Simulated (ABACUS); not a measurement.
# Geometry relaxation, with input and output: Mo (part 2 of 2)

The same run, continued: Mo (Im-3m, 1 atom in the cell); Kohn-Sham DFT of a periodic cell, SCAN, SG15 ONCV 1.2 PBE, no spin polarisation (ABACUS 3.10.1); cutoff 1278.93 eV, 8×8×8 k-mesh, fermi-dirac of 0.05 eV. The structure derives from a Materials Project entry.

Geometry of the input (Å; fractional positions):
```
-1.5838  1.5838  1.5838
1.5838  -1.5838  1.5838
1.5838  1.5838  -1.5838
Mo 0.0000  0.0000  0.0000
```

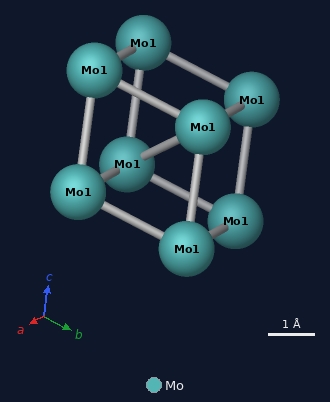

**Figure 1.** The geometry at step 1 of the log (ball-and-stick view of the cell of the calculation, seen slightly off an axis; atoms are numbered from 1 in the order of the input).

## Log, continued
```
 PW ALGORITHM --------------- ION=   1  ELEC=   1--------------------------------
 Notice: Threshold on eigenvalues was too large.
 hsover_error=0.14 > DRHO=0.0737906
 Origin diag ethr = 0.01
 New diag ethr = 0.000527076

 Density error is 0.0651357520612
                          Error Threshold = 0.000527075706621
----------------------------------------------------------
     Energy           Rydberg                 eV
----------------------------------------------------------
 E_KohnSham     -137.1073538789      -1865.4412504561
 E_Harris       -138.6116842712      -1885.9087154647
 E_Fermi        1.5933138664         21.6781472854
----------------------------------------------------------

 PW ALGORITHM --------------- ION=   1  ELEC=   2--------------------------------

 Density error is 0.00414777912382
                          Error Threshold = 0.000465255371866
----------------------------------------------------------
     Energy           Rydberg                 eV
----------------------------------------------------------
 E_KohnSham     -137.1490527488      -1866.0085926861
 E_Harris       -137.0079289441      -1864.0885048193
 E_Fermi        1.5494876034         21.0818603868
----------------------------------------------------------

 PW ALGORITHM --------------- ION=   1  ELEC=   3--------------------------------

 Density error is 0.000844200436464
                          Error Threshold = 2.96269937416e-05
----------------------------------------------------------
     Energy           Rydberg                 eV
----------------------------------------------------------
 E_KohnSham     -137.1533268712      -1866.0667451054
 E_Harris       -137.1883743440      -1866.5435904349
 E_Fermi        1.5501746086         21.0912075714
----------------------------------------------------------

 PW ALGORITHM --------------- ION=   1  ELEC=   4--------------------------------

 Density error is 0.000116879157888
                          Error Threshold = 6.0300031176e-06
----------------------------------------------------------
     Energy           Rydberg                 eV
----------------------------------------------------------
 E_KohnSham     -137.1537988887      -1866.0731672324
 E_Harris       -137.1135865367      -1865.5260501159
 E_Fermi        1.5494719700         21.0816476833
----------------------------------------------------------

 PW ALGORITHM --------------- ION=   1  ELEC=   5--------------------------------

 Density error is 2.13898245277e-06
                          Error Threshold = 8.34851127773e-07
----------------------------------------------------------
     Energy           Rydberg                 eV
----------------------------------------------------------
 E_KohnSham     -137.1538323249      -1866.0736221548
 E_Harris       -137.1549570783      -1866.0889252100
 E_Fermi        1.5501635914         21.0910576753
----------------------------------------------------------

 PW ALGORITHM --------------- ION=   1  ELEC=   6--------------------------------

 Density error is 3.74909707553e-08
                          Error Threshold = 1.52784460912e-08
----------------------------------------------------------
     Energy           Rydberg                 eV
----------------------------------------------------------
 E_KohnSham     -137.1538335238      -1866.0736384674
 E_Harris       -137.1532237899      -1866.0653426115
 E_Fermi        1.5502722812         21.0925364758
----------------------------------------------------------

 PW ALGORITHM --------------- ION=   1  ELEC=   7--------------------------------

 Density error is 2.03196995015e-08
                          Error Threshold = 2.67792648252e-10
----------------------------------------------------------
     Energy           Rydberg                 eV
----------------------------------------------------------
 E_KohnSham     -137.1538335486      -1866.0736388041
 E_Harris       -137.1544521850      -1866.0820557841
 E_Fermi        1.5502799006         21.0926401426
----------------------------------------------------------

 PW ALGORITHM --------------- ION=   1  ELEC=   8--------------------------------

 Density error is 1.66600939003e-10
                          Error Threshold = 1.45140710725e-10
----------------------------------------------------------
     Energy           Rydberg                 eV
----------------------------------------------------------
 E_KohnSham     -137.1538335538      -1866.0736388756
 E_KS(sigma->0) -137.1536898067      -1866.0716830963
 E_Harris       -137.1538615336      -1866.0740195598
 E_band         -5.0690493872        -68.9679551090
 E_one_elec     -19.7144032634       -268.2282170525
 E_Hartree      18.0326571718        245.3468876173
 E_xc           -15.6238772719       -212.5737557505
 E_Ewald        -119.8479226962      -1630.6146421312
 E_entropy(-TS) -0.0002874942        -0.0039115587
 E_descf        0.0000000000         0.0000000000
 E_exx          0.0000000000         0.0000000000
 E_Fermi        1.5502623773         21.0924017261
----------------------------------------------------------

 charge density convergence is achieved
 final etot is -1866.0736389 eV
 EFERMI = 21.092401726 eV

 STATE ENERGY(eV) AND OCCUPATIONS    NSPIN == 1
 1/8 kpoint (Cartesian) = 0.0000 0.0000 0.0000 (1601 pws)
       1       -42.6717     0.00390625
       2       -14.8221     0.00390625
       3       -14.8221     0.00390625
       4       -14.8221     0.00390625
       5        13.3009     0.00390625
       6        19.7225     0.00390625
       7        19.7225     0.00390625
       8        19.7225     0.00390625
       9        23.2801    3.88657e-22
      10        23.2801    3.88657e-22
      11        36.9749        0.00000

 2/8 kpoint (Cartesian) = 0.039689 -0.039689 0.0000 (1605 pws)
       1       -42.6310      0.0468750
       2       -15.0562      0.0468750
       3       -14.8952      0.0468750
       4       -14.8235      0.0468750
       5        13.9957      0.0468750
       6        19.3353      0.0468750
       7        19.6331      0.0468750
       8        20.4114      0.0468749
       9        22.7975    7.25472e-17
      10        23.2950    3.46507e-21
      11        37.4049        0.00000

 3/8 kpoint (Cartesian) = 0.079379 -0.079379 0.0000 (1615 pws)
       1       -42.5314      0.0468750
       2       -15.5996      0.0468750
       3       -15.0678      0.0468750
       4       -14.8271      0.0468750
       5        15.4207      0.0468750
       6        18.5161      0.0468750
       7        19.5097      0.0468750
       8        22.3254    9.15228e-13
       9        22.6253    2.27126e-15
      10        23.4383    1.96996e-22
      11        36.8935        0.00000

 4/8 kpoint (Cartesian) = 0.11907 -0.11907 0.0000 (1621 pws)
       1       -42.4302      0.0468750
       2       -16.1163      0.0468750
       3       -15.2356      0.0468750
       4       -14.8308      0.0468750
       5        15.7265      0.0468750
       6        17.8149      0.0468750
       7        21.0320      0.0360963
       8        23.0951    1.88539e-19
       9        23.7609    3.10952e-25
      10        24.8731    6.79023e-35
      11        34.8319        0.00000

 5/8 kpoint (Cartesian) = 0.15876 0.15876 0.31751 (1608 pws)
       1       -42.3877      0.0234375
       2       -16.3236      0.0234375
       3       -15.3037      0.0234375
       4       -14.8324      0.0234375
       5        15.5347      0.0234375
       6        17.5503      0.0234375
       7        22.6311    1.01154e-15
       8        23.1869    1.50296e-20
       9        23.9651    2.61701e-27
      10        26.3371    6.52557e-48
      11        33.3487        0.00000

 6/8 kpoint (Cartesian) = 0.079379 -0.039689 -0.039689 (1605 pws)
       1       -42.5607      0.0937500
       2       -15.4282      0.0937500
       3       -14.9822      0.0937500
       4       -14.8785      0.0937500
       5        15.1550      0.0937500
       6        18.9500      0.0937500
       7        19.0593      0.0937500
       8        21.9008    8.91372e-09
       9        22.3126    2.36249e-12
      10        23.5716    2.74301e-23
      11        38.1305        0.00000

[... levels at 2 further k points ...]

------------------------------------------------------------------------------------------
 TOTAL-FORCE (eV/Angstrom)
------------------------------------------------------------------------------------------
                       Mo1         0.0000000000         0.0000000000         0.0000000000
------------------------------------------------------------------------------------------

----------------------------------------------------------------
 TOTAL-STRESS (KBAR)
----------------------------------------------------------------
        -0.9048814928        -0.0000000000        -0.0000000000
        -0.0000000000        -0.9048814928         0.0000000000
         0.0000000000        -0.0000000000        -0.9048814928
----------------------------------------------------------------
 TOTAL-PRESSURE: -0.904881 KBAR

 --------------------------------------------
 !FINAL_ETOT_IS -1866.0736388756251927 eV
 --------------------------------------------
```

## Standard output
```
ABACUS v3.10.1

               Atomic-orbital Based Ab-initio Computation at UStc

 dft_functional readin is: scan
 dft_functional in pseudopot file is: PBE
 Please make sure this is what you need

%%%%%%%%%%%%%%%%%%%%%%%%%%%%%%%%%%%%%%%%%%%%%%%%%%%%%%%%%%%%%%%%%%%%%%%%%%%%%%%%%%%%%%%%%%%%%%%%%%%%%%%%%
 Warning: the number of valence electrons in pseudopotential > 6 for Mo: [Kr] 4d5 5s1
 Pseudopotentials with additional electrons can yield (more) accurate outcomes, but may be less efficient.
 If you're confident that your chosen pseudopotential is appropriate, you can safely ignore this warning.
%%%%%%%%%%%%%%%%%%%%%%%%%%%%%%%%%%%%%%%%%%%%%%%%%%%%%%%%%%%%%%%%%%%%%%%%%%%%%%%%%%%%%%%%%%%%%%%%%%%%%%%%%

 UNIFORM GRID DIM        : 32 * 32 * 32
 UNIFORM GRID DIM(BIG)   : 32 * 32 * 32
 ---------------------------------------------------------
 Self-consistent calculations for electrons
 ---------------------------------------------------------
 SPIN    KPOINTS         PROCESSORS  THREADS
 1       29              4           4
 ---------------------------------------------------------
 Use plane wave basis
 ---------------------------------------------------------
 ELEMENT NATOM       XC
 Mo      1
 ---------------------------------------------------------
 Initial plane wave basis and FFT box
 ---------------------------------------------------------
 -------------------------------------------
 SELF-CONSISTENT :
 -------------------------------------------
 START CHARGE      : atomic
 ITER       ETOT/eV          EDIFF/eV         DRHO         DKIN
 DA1     -1.86544125e+03   0.00000000e+00   6.5136e-02   3.8975e-01
 DA2     -1.86600859e+03  -5.67342230e-01   4.1478e-03   1.2535e-01
 DA3     -1.86606675e+03  -5.81524193e-02   8.4420e-04   4.3956e-02
 DA4     -1.86607317e+03  -6.42212703e-03   1.1688e-04   4.1549e-03
 DA5     -1.86607362e+03  -4.54922382e-04   2.1390e-06   1.3258e-03
 DA6     -1.86607364e+03  -1.63126352e-05   3.7491e-08   2.9943e-04
 DA7     -1.86607364e+03  -3.36652004e-07   2.0320e-08   8.0203e-05
 DA8     -1.86607364e+03  -7.15664366e-08   1.6660e-10   7.2944e-05
----------------------------------------------------------------
 TOTAL-STRESS (KBAR)
----------------------------------------------------------------
        -0.9048814928        -0.0000000000        -0.0000000000
        -0.0000000000        -0.9048814928         0.0000000000
         0.0000000000        -0.0000000000        -0.9048814928
----------------------------------------------------------------
 TOTAL-PRESSURE: -0.904881 KBAR
```

## Trajectory as extended XYZ (Å, eV, eV/Å), 2 frames, from step=0 to step=1
```
1
Lattice="-1.5838 1.5838 1.5838 1.5838 -1.5838 1.5838 1.5838 1.5838 -1.5838" Properties=species:S:1:pos:R:3:forces:R:3 step=0 energy=-1866.06956 pressure_GPa=-4.72
Mo    0.0000    0.0000    0.0000    0.0000   0.0000   0.0000
1
Lattice="-1.5747 1.5747 1.5747 1.5747 -1.5747 1.5747 1.5747 1.5747 -1.5747" Properties=species:S:1:pos:R:3:forces:R:3 step=1 energy=-1866.07364 pressure_GPa=-0.09
Mo    0.0000    0.0000    0.0000    0.0000   0.0000   0.0000
```

## Summary

| quantity | value |
| --- | --- |
| outcome | converged |
| space group (tolerance 0.01 Å) | Im-3m (229) |
| electrons treated | 14 |
| free energy | −1866.0736 eV |
| Fermi energy | 21.092 eV |
| gap on the k-point mesh | none (metallic) |
| pressure | −0.09 GPa |
| final volume | 15.62 Å³ |
| largest force (length of the vector) at the end | under 0.001 eV/Å |
| final cell | a = 2.728 Å, b = 2.728 Å, c = 2.728 Å, α = 109.47°, β = 109.47°, γ = 109.47° |

Hardware used: 4 MPI ranks of Intel Xeon Platinum 8375C (Ice Lake). The host was shared with other jobs.
